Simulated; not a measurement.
# Sb on the Ca site in CaO: how the atoms around it move

Sb on the Ca site in CaO, a crystal with space group Fm3̄m: neutral, in a supercell of 54 atoms whose total spin moment was set to 1 μB. The atoms were relaxed with r²SCAN.

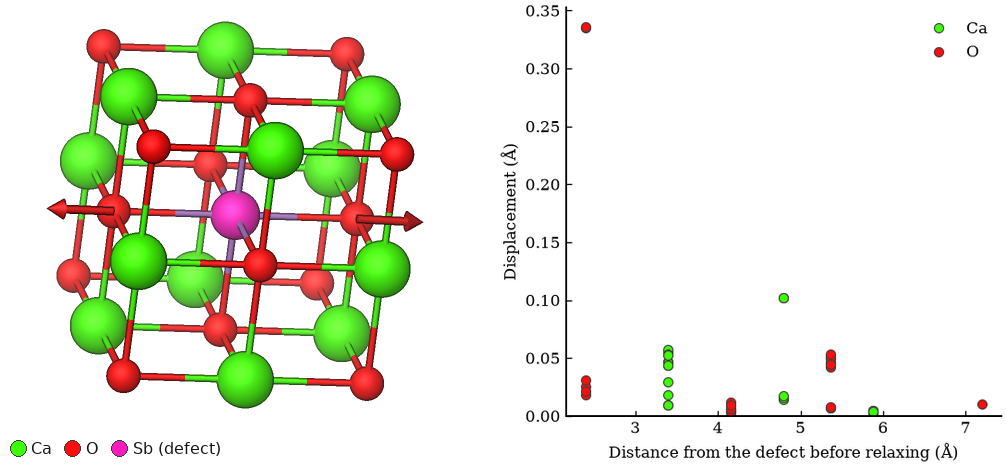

Left: the surroundings of the defect before relaxing, with arrows 4 times as long as the displacements. Right: how far each other atom moves.

The nearest neighbours of the Sb atom are six O. Some of them move toward it and others away: O from 2.40 Å to 2.32–2.73 Å. The largest displacement of another atom is 0.34 Å; beyond 5.1 Å, half the shortest distance between a defect and its periodic image, no atom moves by more than 0.06 Å.

Cost of the run (relaxation of atoms, r2SCAN, spin-polarised, Ca26SbO27, 54 atoms, k-mesh 1×1×1, cutoff 500 eV): 8.6 min of wall time on 4 threads of Arm Neoverse V1, shared host.
